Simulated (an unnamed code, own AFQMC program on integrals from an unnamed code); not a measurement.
**C3H11GaOSi (singlet): quantum Monte Carlo beside coupled cluster, def2-SVP**

Aim: compute C3H11GaOSi (singlet) with auxiliary-field quantum Monte Carlo on the same integrals as coupled cluster, and set the energies side by side.

Method: def2-SVP, frozen cores; program: unnamed code, Gaussian basis, and an in-house AFQMC program on its integrals; all values are calculated.

Plan: CCSD(T) on RHF; PBE (unrestricted); r2SCAN (unrestricted); CCSD(T) on RHF; PBE0 (unrestricted); MP2 on RHF; B3LYP (unrestricted); PBE (unrestricted); r2SCAN (unrestricted); PBE0 (unrestricted); wB97M-V (unrestricted); B3LYP (unrestricted); B2PLYP (unrestricted); wB97M-V (unrestricted); B2PLYP (unrestricted); Phaseless AFQMC, CISD trial on RHF; UHF.

18 further runs of the same task are left out: 3 that didn't finish, 15 set aside as unsound or not needed.

### 1 What is computed

The geometry is a PBE0/def2-SVP stationary point (not a proven minimum). No spin-orbit coupling is included. The filled d shell of Ga may be among the frozen orbitals whatever the setting's name suggests; the logs give the count.

17 atoms, charge 0, spin multiplicity 1.

Atoms are counted from 1 here; the program's logs count them from 0.

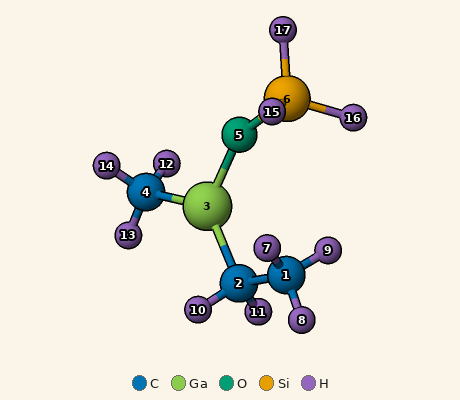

The structure; carbon blue, gallium green, oxygen teal, silicon amber, hydrogen purple; atoms are numbered from 1 in the order of the file.

### 2 CCSD(T) on RHF

The input, in.yaml:

```yaml
crystal:
  periodic: [false, false, false]
  atoms:
    - {symbol: C, position_ang: [-1.556273, -1.323472, -0.840196]}
    - {symbol: C, position_ang: [-0.044784, -1.388021, -1.029720]}
    - {symbol: Ga, position_ang: [0.999233, 0.009855, -0.110663]}
    - {symbol: C, position_ang: [2.920851, 0.381839, -0.074422]}
    - {symbol: O, position_ang: [0.058128, 1.180459, 0.886243]}
    - {symbol: Si, position_ang: [-1.385374, 1.699153, 1.475096]}
    - {symbol: H, position_ang: [-1.976233, -0.372263, -1.203296]}
    - {symbol: H, position_ang: [-2.072870, -2.132289, -1.383083]}
    - {symbol: H, position_ang: [-1.842102, -1.413231, 0.219638]}
    - {symbol: H, position_ang: [0.223635, -1.334651, -2.100291]}
    - {symbol: H, position_ang: [0.355717, -2.359871, -0.688524]}
    - {symbol: H, position_ang: [3.271652, 0.411901, 0.968730]}
    - {symbol: H, position_ang: [3.509882, -0.363032, -0.627844]}
    - {symbol: H, position_ang: [3.109343, 1.375592, -0.510400]}
    - {symbol: H, position_ang: [-2.320120, 2.106665, 0.375015]}
    - {symbol: H, position_ang: [-2.071620, 0.635815, 2.280744]}
    - {symbol: H, position_ang: [-1.179095, 2.885540, 2.362985]}
basis:
  gaussian: {orbitals: def2-SVP}
magnetization: {spin_polarized: false}
correlation: {method: ccsd_t, electrons: outside_noble_gas, hamiltonian_folder: ham}
```

Launch:

```sh
$ dft run in.yaml --threads 1 --pin off --events-out ev --progress --plain --max-ram 24576MiB --backend cuda --devices 0, --max-vram 18GiB
```

Output:

```text
Functional definition: HF
  name "HF"
  cite "Fock, Z. Phys. 61, 126 (1930) doi:10.1007/BF01340294"
  parent pbe
  exchange = exact_x
  correlation = 0
1623 factors; integrals over basis functions are off by at most 1.2e-3 eV
mean field evaluation 1: about -65483.0111 eV, gradient 4.7e1 eV
mean field evaluation 2: about -65483.0141 eV, gradient 4.7e1 eV
mean field evaluation 4: about -65488.0800 eV, gradient 5.2e0 eV
mean field evaluation 8: about -65488.1585 eV, gradient 2.0e-4 eV
mean field evaluation 16: about -65488.1558 eV, gradient 2.1e-1 eV
mean field -65488.15854736 eV, -2406.6454371473 hartree, gradient 2.9e-6 eV, S^2 0.000000; 0 other end points of the search recorded, 0 dependent functions left out
23 core orbitals not correlated, not the lowest: weight in the atoms' cores, before any rotation towards them, 0.759 or more for the frozen orbitals, at most 0.241 for the correlated occupied ones
reference -65488.15854736 eV, -2406.6454371473 hartree; 18, 18 occupied and 120, 120 virtual orbitals, 1623 factors
second order -21.41830048 eV of doubles, -0.00000000 eV of singles
cycle   1  -22.66182642 eV  change    -1.2e0 eV  update   1.1e-1
cycle   2  -23.27977884 eV  change   -6.2e-1 eV  update   3.4e-2
cycle   3  -23.43862444 eV  change   -1.6e-1 eV  update   1.8e-2
cycle   4  -23.43857384 eV  change    5.1e-5 eV  update   4.2e-3
cycle   5  -23.43786097 eV  change    7.1e-4 eV  update   1.8e-3
cycle   6  -23.43800295 eV  change   -1.4e-4 eV  update   5.9e-4
cycle   7  -23.43777870 eV  change    2.2e-4 eV  update   2.6e-4
cycle   8  -23.43775941 eV  change    1.9e-5 eV  update   7.2e-5
cycle   9  -23.43776873 eV  change   -9.3e-6 eV  update   2.3e-5
perturbative correction -0.63324656 eV, -0.0232713818 hartree
Total energy: -65512.22956265 eV, -2407.5300306431 hartree
```

Run time: 7 s. Hardware: 1 × NVIDIA H100 80GB HBM3 with 1 thread of AMD EPYC 7R13 (Zen 3), shared host; peak host memory 0.78 GiB.

From the report: correlation -24.0710 eV; T1 0.011; largest double amplitude 0.03.

This run also writes the integrals to the folder ham.

### 3 PBE (unrestricted)

Changes to in.yaml since step 2:

```diff
@@ -22,3 +22,4 @@
   gaussian: {orbitals: def2-SVP}
-magnetization: {spin_polarized: false}
-correlation: {method: ccsd_t, electrons: outside_noble_gas, hamiltonian_folder: ham}
+magnetization: {spin_polarized: true, initial_magnetization: 0}
+hamiltonian: {xc: {name: PBE}}
+output: {orbitals: {seedname: orbitals}}
```

Launch:

```sh
$ dft run in.yaml --threads 1 --pin off --events-out ev --progress --plain --max-ram 8192MiB --backend cpu
```

Output:

```text
Functional definition: PBE
  name "PBE"
  cite "Perdew, Burke & Ernzerhof, Phys. Rev. Lett. 77, 3865 (1996) doi:10.1103/PhysRevLett.77.3865"
  parent pbe
  parameter kappa = 0.804
  parameter beta = 0.06672455060314922
  exchange = pbe_x(kappa = kappa, mu = beta*pi^2/3)
  correlation = pbe_c(beta = beta)
1806 factors; their error is unknown
mean field evaluation 1: about -65539.9777 eV, gradient 7.3e1 eV
mean field evaluation 2: about -65465.8227 eV, gradient 1.4e2 eV
mean field evaluation 4: about -65562.5662 eV, gradient 7.0e0 eV
mean field evaluation 8: about -65562.7751 eV, gradient 2.8e-1 eV
mean field evaluation 16: about -65562.6846 eV, gradient 1.6e-3 eV
mean field -65562.68459566 eV, -2409.3842189067 hartree, gradient 5.9e-5 eV, S^2 0.000000; 0 other end points of the search recorded, 0 dependent functions left out
reference -65562.68464316 eV, -2409.3842206523 hartree; 41, 41 occupied and 120, 120 virtual orbitals, 1806 factors
Total energy: -65562.68464316 eV, -2409.3842206523 hartree
```

Wall time 11 s (1 thread of AMD EPYC 7R13 (Zen 3), shared host); peak memory 0.73 GiB.

From the report: ⟨S²⟩ of the determinant 0.000 (pure singlet: 0.00).

### 4 r2SCAN (unrestricted)

Changes to in.yaml since step 3:

```diff
@@ -23,3 +23,2 @@
 magnetization: {spin_polarized: true, initial_magnetization: 0}
-hamiltonian: {xc: {name: PBE}}
-output: {orbitals: {seedname: orbitals}}
+hamiltonian: {xc: {name: r2SCAN}}
```

Same command.

Output:

```text
Functional definition: r2SCAN
  name "r2SCAN"
  cite "Furness, Kaplan, Ning, Perdew & Sun, J. Phys. Chem. Lett. 11, 8208 (2020) doi:10.1021/acs.jpclett.0c02405"
  cite "Furness, Kaplan, Ning, Perdew & Sun, J. Phys. Chem. Lett. 11, 9248 (2020) doi:10.1021/acs.jpclett.0c03077"
  parent r2scan
  parameter k0 = 0.174
  parameter k1 = 0.065
  parameter a1 = 4.9479
  exchange = r2scan_x(k0 = k0, k1 = k1, a1 = a1)
  correlation = r2scan_c
1806 factors; their error is unknown
mean field evaluation 1: about -65559.7742 eV, gradient 6.5e1 eV
mean field evaluation 2: about -65517.4941 eV, gradient 1.2e2 eV
mean field evaluation 4: about -65577.8961 eV, gradient 5.3e0 eV
mean field evaluation 8: about -65578.0124 eV, gradient 1.5e-1 eV
mean field evaluation 16: about -65577.9205 eV, gradient 3.0e-4 eV
mean field -65577.92046398 eV, -2409.9441267402 hartree, gradient 1.5e-5 eV, S^2 0.000000; 0 other end points of the search recorded, 0 dependent functions left out
reference -65577.92048007 eV, -2409.9441273315 hartree; 41, 41 occupied and 120, 120 virtual orbitals, 1806 factors
Total energy: -65577.92048007 eV, -2409.9441273315 hartree
```

Run time: 19 s. Hardware: 1 thread of AMD EPYC 7R13 (Zen 3), shared host; peak memory 0.73 GiB.

From the report: ⟨S²⟩ of the determinant 0.000 (pure singlet: 0.00).

### 5 CCSD(T) on RHF

Changes to in.yaml since step 4:

```diff
@@ -21,4 +21,4 @@
 basis:
-  gaussian: {orbitals: def2-SVP}
-magnetization: {spin_polarized: true, initial_magnetization: 0}
-hamiltonian: {xc: {name: r2SCAN}}
+  gaussian: {orbitals: def2-TZVPP}
+magnetization: {spin_polarized: false}
+correlation: {method: ccsd_t, electrons: outside_noble_gas}
```

Launch:

```sh
$ dft run in.yaml --threads 1 --pin off --events-out ev --progress --plain --max-ram 24576MiB --backend cuda --devices 0, --max-vram 18GiB
```

Output (excerpt; [...] marks lines left out):

```text
Functional definition: HF
  name "HF"
  cite "Fock, Z. Phys. 61, 126 (1930) doi:10.1007/BF01340294"
  parent pbe
[...]
2151 factors; integrals over basis functions are off by at most 1.2e-3 eV
[...]
mean field -65503.92255981 eV, -2407.2247539197 hartree, gradient 1.9e-6 eV, S^2 0.000000; 0 other end points of the search recorded, 0 dependent functions left out
23 core orbitals not correlated, not the lowest: weight in the atoms' cores, before any rotation towards them, 0.829 or more for the frozen orbitals, at most 0.172 for the correlated occupied ones
reference -65503.92255981 eV, -2407.2247539197 hartree; 18, 18 occupied and 327, 327 virtual orbitals, 2151 factors
second order -26.54784629 eV of doubles, -0.00000000 eV of singles
cycle   1  -27.44780858 eV  change   -9.0e-1 eV  update   1.1e-1
[...]
cycle   9  -28.27526577 eV  change   -2.2e-5 eV  update   2.8e-5
perturbative correction -1.05198702 eV, -0.0386598099 hartree
Total energy: -65533.24981260 eV, -2408.3025105809 hartree
```

Run time: 24 s. Hardware: 1 × NVIDIA H100 80GB HBM3 with 1 thread of AMD EPYC 7R13 (Zen 3), shared host; peak host memory 0.87 GiB.

From the report: correlation -29.3273 eV; T1 0.011; largest double amplitude 0.03.

### 6 PBE0 (unrestricted)

Changes to in.yaml since step 5:

```diff
@@ -21,4 +21,5 @@
 basis:
-  gaussian: {orbitals: def2-TZVPP}
-magnetization: {spin_polarized: false}
-correlation: {method: ccsd_t, electrons: outside_noble_gas}
+  gaussian: {orbitals: def2-SVP}
+magnetization: {spin_polarized: true, initial_magnetization: 0}
+hamiltonian: {xc: {name: PBE0}}
+output: {orbitals: {seedname: orbitals}}
```

Launch:

```sh
$ dft run in.yaml --threads 1 --pin off --events-out ev --progress --plain --max-ram 8192MiB --backend cpu
```

Output:

```text
Functional definition: PBE0
  name "PBE0"
  cite "Adamo & Barone, J. Chem. Phys. 110, 6158 (1999) doi:10.1063/1.478522"
  cite "Perdew, Burke & Ernzerhof, Phys. Rev. Lett. 77, 3865 (1996) doi:10.1103/PhysRevLett.77.3865"
  parent pbe
  parameter a = 0.25
  parameter kappa = 0.804
  parameter beta = 0.06672455060314922
  exchange = (1 - a)*pbe_x(kappa = kappa, mu = beta*pi^2/3) + a*exact_x
  correlation = pbe_c(beta = beta)
1623 factors; integrals over basis functions are off by at most 1.2e-3 eV
mean field evaluation 1: about -65551.7606 eV, gradient 5.7e1 eV
mean field evaluation 2: about -65535.0605 eV, gradient 8.5e1 eV
mean field evaluation 4: about -65565.3042 eV, gradient 3.1e0 eV
mean field evaluation 8: about -65565.4910 eV, gradient 2.6e-1 eV
mean field evaluation 16: about -65565.4912 eV, gradient 5.6e-5 eV
mean field -65565.49118640 eV, -2409.4873592141 hartree, gradient 5.6e-5 eV, S^2 0.000000; 0 other end points of the search recorded, 0 dependent functions left out
reference -65565.49122326 eV, -2409.4873605685 hartree; 41, 41 occupied and 120, 120 virtual orbitals, 1623 factors
Total energy: -65565.49122326 eV, -2409.4873605685 hartree
```

Run time: 13 s. Hardware: 1 thread of AMD EPYC 7R13 (Zen 3), shared host; peak memory 0.73 GiB.

From the report: ⟨S²⟩ of the determinant 0.000 (pure singlet: 0.00).

### 7 MP2 on RHF

Changes to in.yaml since step 6:

```diff
@@ -21,5 +21,4 @@
 basis:
-  gaussian: {orbitals: def2-SVP}
-magnetization: {spin_polarized: true, initial_magnetization: 0}
-hamiltonian: {xc: {name: PBE0}}
-output: {orbitals: {seedname: orbitals}}
+  gaussian: {orbitals: "def2-QZVPP.json"}
+magnetization: {spin_polarized: false}
+correlation: {method: mp2, electrons: outside_noble_gas}
```

Launch:

```sh
$ dft run in.yaml --threads 1 --pin off --events-out ev --progress --plain --max-ram 24576MiB --backend cuda --devices 0, --max-vram 18GiB
```

Output:

```text
Functional definition: HF
  name "HF"
  cite "Fock, Z. Phys. 61, 126 (1930) doi:10.1007/BF01340294"
  parent pbe
  exchange = exact_x
  correlation = 0
4299 factors; integrals over basis functions are off by at most 9.0e-4 eV
mean field evaluation 1: about -65498.4280 eV, gradient 5.6e1 eV
mean field evaluation 2: about -65498.5604 eV, gradient 5.6e1 eV
mean field evaluation 4: about -65505.4062 eV, gradient 6.7e0 eV
mean field evaluation 8: about -65505.5277 eV, gradient 4.3e-1 eV
mean field -65505.52827208 eV, -2407.2837627573 hartree, gradient 2.1e-6 eV, S^2 0.000000; 0 other end points of the search recorded, 0 dependent functions left out
23 core orbitals not correlated, not the lowest: weight in the atoms' cores, before any rotation towards them, 0.831 or more for the frozen orbitals, at most 0.169 for the correlated occupied ones
reference -65505.52827208 eV, -2407.2837627573 hartree; 18, 18 occupied and 676, 676 virtual orbitals, 4299 factors
second order -28.35498239 eV of doubles, -0.00000000 eV of singles
Total energy: -65533.88325447 eV, -2408.3257891402 hartree
```

It took 17 s on 1 × NVIDIA H100 80GB HBM3 with 1 thread of AMD EPYC 7R13 (Zen 3), shared host; peak host memory 1.3 GiB.

### 8 B3LYP (unrestricted)

Changes to in.yaml since step 7:

```diff
@@ -21,4 +21,4 @@
 basis:
-  gaussian: {orbitals: "def2-QZVPP.json"}
-magnetization: {spin_polarized: false}
-correlation: {method: mp2, electrons: outside_noble_gas}
+  gaussian: {orbitals: def2-SVP}
+magnetization: {spin_polarized: true, initial_magnetization: 0}
+hamiltonian: {xc: {name: B3LYP}}
```

Launch:

```sh
$ dft run in.yaml --threads 1 --pin off --events-out ev --progress --plain --max-ram 8192MiB --backend cpu
```

Output (excerpt; [...] marks lines left out):

```text
Functional definition: B3LYP
  name "B3LYP"
  cite "Stephens, Devlin, Chabalowski & Frisch, J. Phys. Chem. 98, 11623 (1994) doi:10.1021/j100096a001"
  cite "Becke, Phys. Rev. A 38, 3098 (1988) doi:10.1103/PhysRevA.38.3098"
  cite "Lee, Yang & Parr, Phys. Rev. B 37, 785 (1988) doi:10.1103/PhysRevB.37.785"
  cite "Vosko, Wilk & Nusair, Can. J. Phys. 58, 1200 (1980) doi:10.1139/p80-159"
[...]
1623 factors; integrals over basis functions are off by at most 1.2e-3 eV
[...]
mean field -65584.05626457 eV, -2410.1696132531 hartree, gradient 2.8e-5 eV, S^2 0.000000; 0 other end points of the search recorded, 0 dependent functions left out
reference -65584.05658536 eV, -2410.1696250416 hartree; 41, 41 occupied and 120, 120 virtual orbitals, 1623 factors
Total energy: -65584.05658536 eV, -2410.1696250416 hartree
```

Run time: 14 s. Hardware: 1 thread of AMD EPYC 7R13 (Zen 3), shared host; peak memory 0.73 GiB.

From the report: ⟨S²⟩ of the determinant 0.000 (pure singlet: 0.00).

### 9 PBE (unrestricted)

Changes to in.yaml since step 8:

```diff
@@ -21,4 +21,5 @@
 basis:
-  gaussian: {orbitals: def2-SVP}
+  gaussian: {orbitals: def2-TZVP}
 magnetization: {spin_polarized: true, initial_magnetization: 0}
-hamiltonian: {xc: {name: B3LYP}}
+hamiltonian: {xc: {name: PBE}}
+output: {orbitals: {seedname: orbitals}}
```

Launch:

```sh
$ dft run in.yaml --threads 1 --pin off --events-out ev --progress --plain --max-ram 24576MiB --backend cuda --devices 0, --max-vram 18GiB
```

Output:

```text
Functional definition: PBE
  name "PBE"
  cite "Perdew, Burke & Ernzerhof, Phys. Rev. Lett. 77, 3865 (1996) doi:10.1103/PhysRevLett.77.3865"
  parent pbe
  parameter kappa = 0.804
  parameter beta = 0.06672455060314922
  exchange = pbe_x(kappa = kappa, mu = beta*pi^2/3)
  correlation = pbe_c(beta = beta)
1795 factors; their error is unknown
mean field evaluation 1: about -65550.0549 eV, gradient 8.5e1 eV
mean field evaluation 2: about -65455.7927 eV, gradient 1.6e2 eV
mean field evaluation 4: about -65577.9899 eV, gradient 1.2e1 eV
mean field evaluation 8: about -65578.5024 eV, gradient 4.3e-1 eV
mean field evaluation 16: about -65578.4584 eV, gradient 1.9e-3 eV
mean field -65578.45842294 eV, -2409.9638963673 hartree, gradient 9.5e-6 eV, S^2 0.000000; 0 other end points of the search recorded, 0 dependent functions left out
reference -65578.45847981 eV, -2409.9638984575 hartree; 41, 41 occupied and 234, 234 virtual orbitals, 1795 factors
Total energy: -65578.45847981 eV, -2409.9638984575 hartree
```

It took 13 s on 1 × NVIDIA H100 80GB HBM3 with 1 thread of AMD EPYC 7R13 (Zen 3), shared host; peak host memory 0.89 GiB.

From the report: ⟨S²⟩ of the determinant 0.000 (pure singlet: 0.00).

### 10 r2SCAN (unrestricted)

Changes to in.yaml since step 9:

```diff
@@ -23,3 +23,2 @@
 magnetization: {spin_polarized: true, initial_magnetization: 0}
-hamiltonian: {xc: {name: PBE}}
-output: {orbitals: {seedname: orbitals}}
+hamiltonian: {xc: {name: r2SCAN}}
```

Same command.

Output:

```text
Functional definition: r2SCAN
  name "r2SCAN"
  cite "Furness, Kaplan, Ning, Perdew & Sun, J. Phys. Chem. Lett. 11, 8208 (2020) doi:10.1021/acs.jpclett.0c02405"
  cite "Furness, Kaplan, Ning, Perdew & Sun, J. Phys. Chem. Lett. 11, 9248 (2020) doi:10.1021/acs.jpclett.0c03077"
  parent r2scan
  parameter k0 = 0.174
  parameter k1 = 0.065
  parameter a1 = 4.9479
  exchange = r2scan_x(k0 = k0, k1 = k1, a1 = a1)
  correlation = r2scan_c
1795 factors; their error is unknown
mean field evaluation 1: about -65570.5963 eV, gradient 7.6e1 eV
mean field evaluation 2: about -65516.5204 eV, gradient 1.3e2 eV
mean field evaluation 4: about -65593.3795 eV, gradient 8.2e0 eV
mean field evaluation 8: about -65593.6332 eV, gradient 2.4e-1 eV
mean field evaluation 16: about -65593.5844 eV, gradient 4.2e-3 eV
mean field -65593.58444917 eV, -2410.5197675787 hartree, gradient 2.4e-5 eV, S^2 0.000000; 0 other end points of the search recorded, 0 dependent functions left out
reference -65593.58446917 eV, -2410.5197683134 hartree; 41, 41 occupied and 234, 234 virtual orbitals, 1795 factors
Total energy: -65593.58446917 eV, -2410.5197683134 hartree
```

Wall time 15 s (1 × NVIDIA H100 80GB HBM3 with 1 thread of AMD EPYC 7R13 (Zen 3), shared host); peak host memory 0.97 GiB.

From the report: ⟨S²⟩ of the determinant 0.000 (pure singlet: 0.00).

### 11 PBE0 (unrestricted)

Changes to in.yaml since step 10:

```diff
@@ -23,2 +23,3 @@
 magnetization: {spin_polarized: true, initial_magnetization: 0}
-hamiltonian: {xc: {name: r2SCAN}}
+hamiltonian: {xc: {name: PBE0}}
+output: {orbitals: {seedname: orbitals}}
```

Same command.

Output:

```text
Functional definition: PBE0
  name "PBE0"
  cite "Adamo & Barone, J. Chem. Phys. 110, 6158 (1999) doi:10.1063/1.478522"
  cite "Perdew, Burke & Ernzerhof, Phys. Rev. Lett. 77, 3865 (1996) doi:10.1103/PhysRevLett.77.3865"
  parent pbe
  parameter a = 0.25
  parameter kappa = 0.804
  parameter beta = 0.06672455060314922
  exchange = (1 - a)*pbe_x(kappa = kappa, mu = beta*pi^2/3) + a*exact_x
  correlation = pbe_c(beta = beta)
1856 factors; their error is unknown
mean field evaluation 1: about -65563.7437 eV, gradient 6.6e1 eV
mean field evaluation 2: about -65541.7676 eV, gradient 9.9e1 eV
mean field evaluation 4: about -65580.7782 eV, gradient 4.8e0 eV
mean field evaluation 8: about -65580.8670 eV, gradient 4.1e-1 eV
mean field evaluation 16: about -65581.0754 eV, gradient 3.6e-4 eV
mean field -65581.07537394 eV, -2410.0600675429 hartree, gradient 4.4e-5 eV, S^2 0.000000; 0 other end points of the search recorded, 0 dependent functions left out
reference -65581.07541614 eV, -2410.0600690937 hartree; 41, 41 occupied and 234, 234 virtual orbitals, 1856 factors
Total energy: -65581.07541614 eV, -2410.0600690937 hartree
```

Wall time 14 s (1 × NVIDIA H100 80GB HBM3 with 1 thread of AMD EPYC 7R13 (Zen 3), shared host); peak host memory 0.9 GiB.

From the report: ⟨S²⟩ of the determinant 0.000 (pure singlet: 0.00).

### 12 wB97M-V (unrestricted)

Changes to in.yaml since step 11:

```diff
@@ -21,5 +21,5 @@
 basis:
-  gaussian: {orbitals: def2-TZVP}
+  gaussian: {orbitals: def2-SVP}
 magnetization: {spin_polarized: true, initial_magnetization: 0}
-hamiltonian: {xc: {name: PBE0}}
+hamiltonian: {xc: {name: wB97M-V}}
 output: {orbitals: {seedname: orbitals}}
```

Launch:

```sh
$ dft run in.yaml --threads 1 --pin off --events-out ev --progress --plain --max-ram 8192MiB --backend cpu
```

Output (excerpt; [...] marks lines left out):

```text
Functional definition: wB97M-V
  name "wB97M-V"
  cite "Mardirossian & Head-Gordon, J. Chem. Phys. 144, 214110 (2016) doi:10.1063/1.4952647"
  cite "Becke, J. Chem. Phys. 107, 8554 (1997) doi:10.1063/1.475007"
  cite "Vydrov & Van Voorhis, J. Chem. Phys. 133, 244103 (2010) doi:10.1063/1.3521275"
  # Of w^i u^j: cxij and so on, Table III.
[...]
  gx(w, u) = 1 - cx + cx01*u + cx10*w
  gss(w, u) = css00 + css04*u^4 + css10*w + css20*w^2 + css43*w^4*u^3
  gos(w, u) = cos00 + cos10*w + (cos20 + cos21*u)*w^2 + (cos60 + cos61*u)*w^6
[...]
      + integral(e_c_pw_mod_opposite_spin*gos(b97_w_opposite, b97_u_opposite)) + vv10(b, c)
1623 factors; integrals over basis functions are off by at most 1.2e-3 eV
483 factors; integrals over basis functions are off by at most 7.7e-6 eV
[...]
mean field -65575.59492029 eV, -2409.8586645859 hartree, gradient 4.6e-5 eV, S^2 0.000000; 0 other end points of the search recorded, 0 dependent functions left out
reference -65575.59497732 eV, -2409.8586666819 hartree; 41, 41 occupied and 120, 120 virtual orbitals, 1623 factors
Total energy: -65575.59497732 eV, -2409.8586666819 hartree
```

Wall time 45 s (1 thread of AMD EPYC 7R13 (Zen 3), shared host); peak memory 1.1 GiB.

From the report: ⟨S²⟩ of the determinant 0.000 (pure singlet: 0.00).

[end of part 1 of 2]
